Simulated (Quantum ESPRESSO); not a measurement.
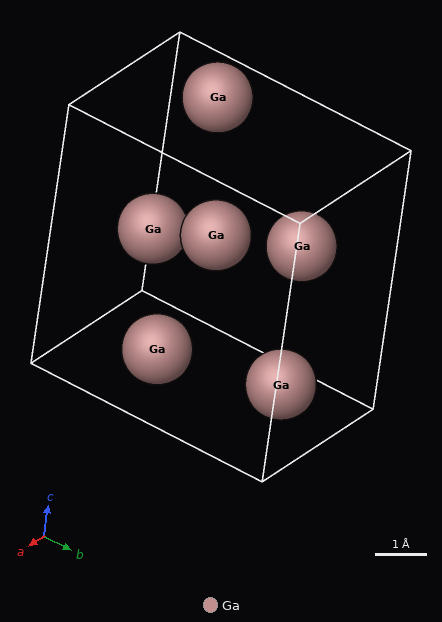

Fig. 1: The input geometry (spheres-only view of the cell of the calculation, set on other vectors, seen slightly off an axis). An atom can appear more than once, as a periodic image.

**Fields calculation, with input and output: Ga (part 1 of 3)**

System: Ga (P1, 6 atoms in the cell).
Method: Kohn-Sham DFT of a periodic cell, B86bPBE with D2, GBRV 1.5 LDA, no spin polarisation (Quantum ESPRESSO 7.5).

The structure derives from a Materials Project entry.

**The input**
```
&CONTROL
  calculation = 'scf'
  prefix = 'pwscf'
  outdir = './tmp'
  pseudo_dir = './pseudo'
  tprnfor = .true.
  tstress = .true.
  disk_io = 'low'
/
&SYSTEM
  ibrav = 0
  nat = 6
  ntyp = 1
  ecutwfc = 45
  ecutrho = 360
  nbnd = 73
  input_dft = 'b86bpbe'
  occupations = 'smearing'
  smearing = 'mv'
  degauss = 0.01469973
  vdw_corr = 'grimme-d2'
/
&ELECTRONS
  conv_thr = 1.2d-09
  electron_maxstep = 120
  mixing_beta = 0.5
/
ATOMIC_SPECIES
Ga    69.7230 ga_lda_v1.4.uspp.F.UPF
CELL_PARAMETERS angstrom
  -2.9788945000    3.0052536200    2.9511490900
   2.9931586700   -3.0656994100    3.0258590400
   2.9071345200    2.9939394300   -3.0115948700
ATOMIC_POSITIONS angstrom
Ga     2.2709608817    2.9642147019   -1.5816919971
Ga     2.9890706623   -1.5160885254    2.2770970185
Ga     0.6473668018    2.9098038024    1.4898920634
Ga    -1.4776321723    2.3374389836    2.9749822608
Ga     1.4614443004    0.5001354044    2.8725794160
Ga     2.8729856260    1.6049765225    0.8633810488
K_POINTS automatic
4 4 5 0 0 0
```

**File pp_density.in**
```
&INPUTPP
  prefix = 'pwscf'
  outdir = './tmp'
  filplot = 'density.dat'
  plot_num = 0
/
&PLOT
  nfile = 1
  filepp(1) = 'density.dat'
  iflag = 3
  output_format = 6
  fileout = 'density.cube'
/
```

**File pp_potential.in**
```
&INPUTPP
  prefix = 'pwscf'
  outdir = './tmp'
  filplot = 'potential.dat'
  plot_num = 11
/
&PLOT
  nfile = 1
  filepp(1) = 'potential.dat'
  iflag = 3
  output_format = 6
  fileout = 'potential.cube'
/
```

**File pp_potential_ks.in**
```
&INPUTPP
  prefix = 'pwscf'
  outdir = './tmp'
  filplot = 'potential_ks.dat'
  plot_num = 1
/
&PLOT
  nfile = 1
  filepp(1) = 'potential_ks.dat'
  iflag = 3
  output_format = 6
  fileout = 'potential_ks.cube'
/
```

Run on 1 thread of Intel Xeon (Granite Rapids), 16 GiB of memory available, shared host.

Launched with:
```bash
OMP_NUM_THREADS=1 pw.x -in pw.in > pw.out
OMP_NUM_THREADS=1 pp.x -in pp_density.in > pp_density.out
OMP_NUM_THREADS=1 pp.x -in pp_potential.in > pp_potential.out
OMP_NUM_THREADS=1 pp.x -in pp_potential_ks.in > pp_potential_ks.out
```

**The program's output**
```
This program is part of the open-source Quantum ESPRESSO suite
     for quantum simulation of materials; please cite
         "P. Giannozzi et al., J. Phys.:Condens. Matter 21 395502 (2009);
         "P. Giannozzi et al., J. Phys.:Condens. Matter 29 465901 (2017);
         "P. Giannozzi et al., J. Chem. Phys. 152 154105 (2020);
          URL
     in publications or presentations arising from this work. More details at

     IMPORTANT: XC functional enforced from input :
     Exchange-correlation= B86BPBE
                           (   1   4  22   4   0   0   0)
     Any further DFT definition will be discarded
     Please, verify this is what you really want

     G-vector sticks info
     --------------------
     sticks:   dense  smooth     PW     G-vecs:    dense   smooth      PW
     Sum        2603    1301    395                82317    29099    4899

     Using Slab Decomposition

     bravais-lattice index     =            0
     lattice parameter (alat)  =       9.7490  a.u.
     unit-cell volume          =     713.6860 (a.u.)^3
     number of atoms/cell      =            6
     number of atomic types    =            1
     number of electrons       =       114.00
     number of Kohn-Sham states=           73
     kinetic-energy cutoff     =      45.0000  Ry
     charge density cutoff     =     360.0000  Ry
     scf convergence threshold =      1.2E-09
     mixing beta               =       0.5000
     number of iterations used =            8  plain     mixing
     Exchange-correlation= B86BPBE
                           (   1   4  22   4   0   0   0)

     celldm(1)=   9.748980  celldm(2)=   0.000000  celldm(3)=   0.000000
     celldm(4)=   0.000000  celldm(5)=   0.000000  celldm(6)=   0.000000

     crystal axes: (cart. coord. in units of alat)
               a(1) = (  -0.577424   0.582533   0.572046 )
               a(2) = (   0.580189  -0.594250   0.586527 )
               a(3) = (   0.563514   0.580340  -0.583763 )

     reciprocal axes: (cart. coord. in units 2 pi/alat)
               b(1) = (  0.008459  0.868825  0.871897 )
               b(2) = (  0.872503  0.019114  0.861242 )
               b(3) = (  0.884925  0.870591  0.006692 )

     PseudoPot. # 1 for Ga read from file:
     ga_lda_v1.4.uspp.F.UPF
     Pseudo is Ultrasoft + core correction, Zval = 19.0
     Generated by new atomic code, or converted to UPF format
     Using radial grid of  871 points,  6 beta functions with:
                l(1) =   0
                l(2) =   0
                l(3) =   1
                l(4) =   1
                l(5) =   2
                l(6) =   2
     Q(r) pseudized with  8 coefficients,  rinner =    1.250   1.250   1.250
                                                       1.250   1.250

     atomic species   valence    mass     pseudopotential
     Ga               19.00    69.72300     Ga( 1.00)

     No symmetry found

   Cartesian axes

     site n.     atom                  positions (alat units)
         1        Ga     tau(   1) = (   0.4401993   0.5745785  -0.3065925  )
         2        Ga     tau(   2) = (   0.5793965  -0.2938761   0.4413887  )
         3        Ga     tau(   3) = (   0.1254845   0.5640315   0.2887982  )
         4        Ga     tau(   4) = (  -0.2864218   0.4530853   0.5766656  )
         5        Ga     tau(   5) = (   0.2832839   0.0969454   0.5568160  )
         6        Ga     tau(   6) = (   0.5568948   0.3111060   0.1673563  )

     -------------------------------------------------
     Parameters for Dispersion (Grimme-D2) Correction:
     -------------------------------------------------
       atom      VdW radius       C_6

        Ga         3.118        589.405

     number of k points=    42  Marzari-Vanderbilt smearing, width (Ry)=  0.0147
                       cart. coord. in units 2pi/alat
        k(    1) = (   0.0000000   0.0000000   0.0000000), wk =   0.0250000
        k(    2) = (   0.1769850   0.1741182   0.0013385), wk =   0.0500000
        k(    3) = (   0.3539700   0.3482365   0.0026770), wk =   0.0500000
        k(    4) = (   0.2181258   0.0047785   0.2153104), wk =   0.0500000
        k(    5) = (   0.3951108   0.1788968   0.2166489), wk =   0.0500000
        k(    6) = (   0.5720958   0.3530150   0.2179874), wk =   0.0500000
        k(    7) = (  -0.1358441  -0.3434580   0.2126334), wk =   0.0500000
        k(    8) = (   0.0411408  -0.1693397   0.2139719), wk =   0.0500000
        k(    9) = (  -0.4362516  -0.0095571  -0.4306208), wk =   0.0250000
        k(   10) = (  -0.2592666   0.1645612  -0.4292823), wk =   0.0500000
        k(   11) = (  -0.0822817   0.3386794  -0.4279438), wk =   0.0500000
        k(   12) = (   0.0021147   0.2172062   0.2179742), wk =   0.0500000
        k(   13) = (   0.1790997   0.3913244   0.2193127), wk =   0.0500000
        k(   14) = (   0.3560847   0.5654427   0.2206512), wk =   0.0500000
        k(   15) = (  -0.3518552  -0.1310303   0.2152972), wk =   0.0500000
        k(   16) = (  -0.1748703   0.0430880   0.2166357), wk =   0.0500000
        k(   17) = (   0.2202405   0.2219847   0.4332846), wk =   0.0500000
        k(   18) = (   0.3972255   0.3961030   0.4346231), wk =   0.0500000
        k(   19) = (   0.5742105   0.5702212   0.4359616), wk =   0.0500000
        k(   20) = (  -0.1337294  -0.1262518   0.4306076), wk =   0.0500000
        k(   21) = (   0.0432556   0.0478665   0.4319461), wk =   0.0500000
        k(   22) = (  -0.4341369   0.2076491  -0.2126466), wk =   0.0500000
        k(   23) = (  -0.2571519   0.3817674  -0.2113081), wk =   0.0500000
        k(   24) = (  -0.0801669   0.5558856  -0.2099696), wk =   0.0500000
        k(   25) = (  -0.7881068  -0.1405874  -0.2153236), wk =   0.0500000
        k(   26) = (  -0.6111219   0.0335309  -0.2139851), wk =   0.0500000
        k(   27) = (  -0.2160111   0.2124277   0.0026638), wk =   0.0500000
        k(   28) = (  -0.0390261   0.3865459   0.0040023), wk =   0.0500000
        k(   29) = (   0.1379589   0.5606642   0.0053408), wk =   0.0500000
        k(   30) = (  -0.5699810  -0.1358088  -0.0000132), wk =   0.0500000
        k(   31) = (  -0.3929961   0.0383094   0.0013253), wk =   0.0500000
        k(   32) = (  -0.0042294  -0.4344124  -0.4359484), wk =   0.0250000
        k(   33) = (   0.1727555  -0.2602941  -0.4346099), wk =   0.0500000
        k(   34) = (   0.3497405  -0.0861759  -0.4332714), wk =   0.0500000
        k(   35) = (   0.2138964  -0.4296339  -0.2206380), wk =   0.0500000
        k(   36) = (   0.3908813  -0.2555156  -0.2192995), wk =   0.0500000
        k(   37) = (   0.5678663  -0.0813974  -0.2179610), wk =   0.0500000
        k(   38) = (  -0.1400736  -0.7778704  -0.2233150), wk =   0.0500000
        k(   39) = (   0.0369114  -0.6037521  -0.2219765), wk =   0.0500000
        k(   40) = (  -0.4404811  -0.4439694  -0.8665692), wk =   0.0250000
        k(   41) = (  -0.2634961  -0.2698512  -0.8652307), wk =   0.0500000
        k(   42) = (  -0.0865111  -0.0957330  -0.8638922), wk =   0.0500000

     Dense  grid:    82317 G-vectors     FFT dimensions: (  60,  60,  60)

     Smooth grid:    29099 G-vectors     FFT dimensions: (  45,  45,  45)

     Initial potential from superposition of free atoms

     starting charge     108.0000, renormalised to     114.0000
     Starting wfcs are   72 randomized atomic wfcs +    1 random wfcs

     Self-consistent Calculation

     iteration #  1     ecut=    45.00 Ry     beta= 0.50
     Davidson diagonalization with overlap
     ethr =  1.00E-02,  avg # of iterations =  5.3

     total energy              =   -2474.24125412 Ry
     estimated scf accuracy    <      44.99464728 Ry

     iteration #  2     ecut=    45.00 Ry     beta= 0.50
     Davidson diagonalization with overlap
     ethr =  1.00E-02,  avg # of iterations =  2.5

     total energy              =   -2494.70251599 Ry
     estimated scf accuracy    <       9.98875391 Ry

     iteration #  3     ecut=    45.00 Ry     beta= 0.50
     Davidson diagonalization with overlap
     ethr =  8.76E-03,  avg # of iterations =  2.0

     total energy              =   -2495.02364472 Ry
     estimated scf accuracy    <       1.00362199 Ry

     iteration #  4     ecut=    45.00 Ry     beta= 0.50
     Davidson diagonalization with overlap
     ethr =  8.80E-04,  avg # of iterations =  2.0

     total energy              =   -2495.30971055 Ry
     estimated scf accuracy    <       0.01844718 Ry

     iteration #  5     ecut=    45.00 Ry     beta= 0.50
     Davidson diagonalization with overlap
     ethr =  1.62E-05,  avg # of iterations =  5.1

     total energy              =   -2495.30957939 Ry
     estimated scf accuracy    <       0.00273030 Ry

     iteration #  6     ecut=    45.00 Ry     beta= 0.50
     Davidson diagonalization with overlap
     ethr =  2.39E-06,  avg # of iterations =  4.2

     total energy              =   -2495.31072676 Ry
     estimated scf accuracy    <       0.00045847 Ry

     iteration #  7     ecut=    45.00 Ry     beta= 0.50
     Davidson diagonalization with overlap
     ethr =  4.02E-07,  avg # of iterations =  4.0

     total energy              =   -2495.31072662 Ry
     estimated scf accuracy    <       0.00009810 Ry

     iteration #  8     ecut=    45.00 Ry     beta= 0.50
     Davidson diagonalization with overlap
     ethr =  8.61E-08,  avg # of iterations =  3.0

     total energy              =   -2495.31075285 Ry
     estimated scf accuracy    <       0.00000011 Ry

     iteration #  9     ecut=    45.00 Ry     beta= 0.50
     Davidson diagonalization with overlap
     ethr =  9.53E-11,  avg # of iterations =  6.8

     total energy              =   -2495.31075382 Ry
     estimated scf accuracy    <       0.00000063 Ry

     iteration # 10     ecut=    45.00 Ry     beta= 0.50
     Davidson diagonalization with overlap
     ethr =  9.53E-11,  avg # of iterations =  2.0

     total energy              =   -2495.31075395 Ry
     estimated scf accuracy    <          1.5E-09 Ry

     iteration # 11     ecut=    45.00 Ry     beta= 0.50
     Davidson diagonalization with overlap
     ethr =  1.34E-12,  avg # of iterations =  3.1

     total energy              =   -2495.31075395 Ry
     estimated scf accuracy    <          1.9E-09 Ry

     iteration # 12     ecut=    45.00 Ry     beta= 0.50
     Davidson diagonalization with overlap
     ethr =  1.34E-12,  avg # of iterations =  2.0

     End of self-consistent calculation

          k = 0.0000 0.0000 0.0000 (  3619 PWs)   bands (ev):

   -82.2948 -82.2894 -82.2886 -82.2799 -82.2759 -82.2739 -82.2725 -82.2712
   -82.2641 -82.2595 -82.2592 -82.2587 -82.2539 -82.2503 -82.2502 -82.2476
   -82.2469 -82.2444  -3.2196  -3.1871  -3.1691  -3.1447  -3.1102  -3.0904
    -3.0863  -3.0731  -3.0486  -3.0456  -3.0241  -3.0232  -3.0017  -2.9924
    -2.9751  -2.9492  -2.9471  -2.9130  -2.9017  -2.8877  -2.8732  -2.8609
    -2.8543  -2.8425  -2.8358  -2.8193  -2.8129  -2.8008  -2.7433  -2.7180
     0.5262   8.0574   8.1432   8.1956   8.9395   9.0687   9.3439   9.7104
     9.8820  10.0604  10.2460  10.4420  10.6230  17.1753  17.2735  17.8137
    18.4228  18.6134  19.6201  23.6441  23.8062  23.9865  24.2832  24.3956
    24.6979

          k = 0.1770 0.1741 0.0013 (  3652 PWs)   bands (ev):

   -82.2948 -82.2894 -82.2885 -82.2801 -82.2761 -82.2740 -82.2730 -82.2715
   -82.2641 -82.2596 -82.2593 -82.2589 -82.2542 -82.2509 -82.2501 -82.2477
   -82.2471 -82.2446  -3.2341  -3.1860  -3.1647  -3.1515  -3.1304  -3.1196
    -3.0865  -3.0819  -3.0607  -3.0366  -3.0256  -3.0184  -3.0009  -2.9811
    -2.9748  -2.9509  -2.9335  -2.9187  -2.9058  -2.8877  -2.8807  -2.8657
    -2.8496  -2.8316  -2.8263  -2.8162  -2.7921  -2.7756  -2.7337  -2.7129
     0.8773   6.2068   7.3061   7.5212   7.9016   8.2705   9.5318   9.7778
    11.0500  11.4318  11.7590  12.1954  13.5675  14.8904  15.4811  17.5772
    19.0297  20.9185  21.3095  21.8542  22.1220  22.2835  22.6807  23.1118
    23.4349

          k = 0.3540 0.3482 0.0027 (  3650 PWs)   bands (ev):

   -82.2946 -82.2894 -82.2880 -82.2802 -82.2760 -82.2740 -82.2736 -82.2715
   -82.2640 -82.2596 -82.2592 -82.2588 -82.2543 -82.2508 -82.2504 -82.2477
   -82.2472 -82.2445  -3.2390  -3.2003  -3.1756  -3.1530  -3.1367  -3.1249
    -3.1000  -3.0948  -3.0790  -3.0668  -3.0564  -3.0275  -3.0107  -2.9762
    -2.9609  -2.9506  -2.9240  -2.9104  -2.8903  -2.8796  -2.8618  -2.8517
    -2.8356  -2.8288  -2.8011  -2.7827  -2.7741  -2.7544  -2.7368  -2.7235
     1.9278   3.7928   6.6871   6.9160   7.2019   7.6301  10.4658  10.6719
    12.1017  12.5359  13.7274  14.1879  14.7860  15.2650  17.2083  17.4510
    17.8396  18.2105  18.7660  19.2816  20.4092  20.8703  21.4306  23.1466
    23.5159

          k = 0.2181 0.0048 0.2153 (  3650 PWs)   bands (ev):

   -82.2949 -82.2895 -82.2887 -82.2800 -82.2760 -82.2741 -82.2726 -82.2716
   -82.2642 -82.2595 -82.2593 -82.2589 -82.2543 -82.2507 -82.2501 -82.2479
   -82.2471 -82.2445  -3.2348  -3.1985  -3.1756  -3.1501  -3.1408  -3.1161
    -3.1011  -3.0786  -3.0729  -3.0573  -3.0333  -3.0238  -3.0019  -2.9806
    -2.9630  -2.9392  -2.9193  -2.9017  -2.8904  -2.8855  -2.8736  -2.8678
    -2.8565  -2.8412  -2.8289  -2.8044  -2.7812  -2.7634  -2.7379  -2.7102
     1.0675   5.4172   6.9961   7.2430   7.9898   8.2953   9.8182  10.1251
    11.3975  11.7138  12.2382  12.8616  14.1936  14.4319  15.2154  17.4933
    19.0453  19.9281  20.0853  21.3323  21.7454  22.0449  22.6247  22.9915
    23.1462

          k = 0.3951 0.1789 0.2166 (  3647 PWs)   bands (ev):

   -82.2948 -82.2894 -82.2884 -82.2800 -82.2759 -82.2740 -82.2730 -82.2716
   -82.2641 -82.2594 -82.2592 -82.2589 -82.2544 -82.2508 -82.2502 -82.2478
   -82.2472 -82.2445  -3.2463  -3.2106  -3.1798  -3.1638  -3.1320  -3.1205
    -3.1118  -3.0987  -3.0796  -3.0637  -3.0456  -3.0270  -3.0011  -2.9803
    -2.9678  -2.9438  -2.9371  -2.9007  -2.8904  -2.8686  -2.8570  -2.8469
    -2.8359  -2.8174  -2.8141  -2.7989  -2.7778  -2.7439  -2.7387  -2.7106
     1.8774   4.4091   4.9850   6.6723   8.3354   8.8376  10.2103  10.6609
    11.5450  12.6355  12.9318  14.5525  15.0364  15.7091  16.2572  17.0409
    17.4292  18.1873  19.0596  19.8319  20.7779  21.2536  22.1817  22.7199
    23.3426

          k = 0.5721 0.3530 0.2180 (  3645 PWs)   bands (ev):

   -82.2946 -82.2893 -82.2880 -82.2801 -82.2759 -82.2741 -82.2736 -82.2715
   -82.2639 -82.2594 -82.2593 -82.2588 -82.2543 -82.2507 -82.2504 -82.2478
   -82.2472 -82.2446  -3.2311  -3.2051  -3.1867  -3.1668  -3.1489  -3.1298
    -3.1108  -3.0890  -3.0805  -3.0696  -3.0512  -3.0217  -2.9959  -2.9804
    -2.9648  -2.9498  -2.9278  -2.9034  -2.8848  -2.8710  -2.8609  -2.8437
    -2.8344  -2.8136  -2.8025  -2.7836  -2.7762  -2.7581  -2.7381  -2.7228
     2.8125   3.5292   4.1331   6.4592   8.5683   9.3074   9.8438  10.8144
    12.6766  13.3078  13.4665  14.2229  15.0594  15.9211  16.0226  16.6945
    17.4974  18.2078  18.8629  19.5660  20.0261  20.8554  21.6903  22.1954
    22.7293

          k =-0.1358-0.3435 0.2126 (  3635 PWs)   bands (ev):
```

Run time: the Quantum ESPRESSO run behind this (6 atoms in its input) needed 3 min of wall time on one thread of Intel Xeon 6975P-C (Granite Rapids). The machine was shared with other jobs, which can slow a run.
